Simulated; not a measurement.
# CrNiAs: which moments are parallel?

CrNiAs in the hexagonal space group P6̄2m. Collinear spins, PBE. Arrows show the moments; their direction in space is only a way to draw them. Other atoms are drawn small. Thin lines mark a cell that repeats in the calculation.

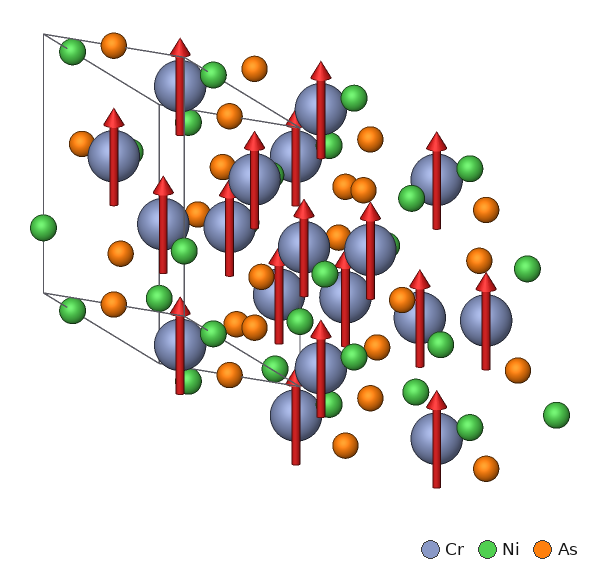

The Cr atoms carry 2.74 μB each, as the program attributes them to the atoms. All Cr moments point the same way: the order is ferromagnetic. One run doesn't tell whether another order has a lower energy.

The run (SCF, PBE, spin-polarised, CrNiAs, 9 atoms, k-mesh 8×8×8, cutoff 420 eV) took 2.7 min on 4 threads of Arm Neoverse V1, shared host.
